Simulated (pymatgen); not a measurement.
# Li₁₅Si₄: powder lines when the lattice is scaled

Li₁₅Si₄ in the cubic space group I4̄3d; a = 10.687 Å. Kinematic patterns for X-rays of 1.2398 Å, computed for this cell and for copies with all axes scaled by −2.0 % and +2.0 %.

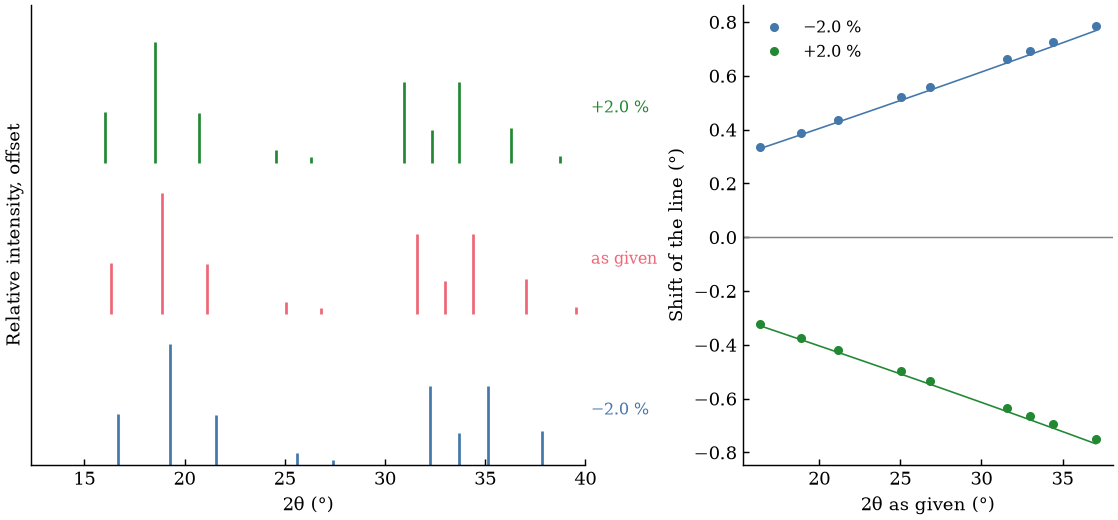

When every axis shrinks by 2.0 %, (211) at 16.34° moves by 0.34° and (521) at 37.05° by 0.78°. Differentiating Bragg's law gives Δ(2θ) = −2 tan θ · Δd/d (the curves on the right), so the same strain shifts lines at high angles most. That's why lattice constants are best taken from them.

What the underlying runs cost (pymatgen, X-ray powder pattern, Li15Si4): 3 runs, 1.2 s each, on 1 thread of Arm Neoverse V2, shared host.
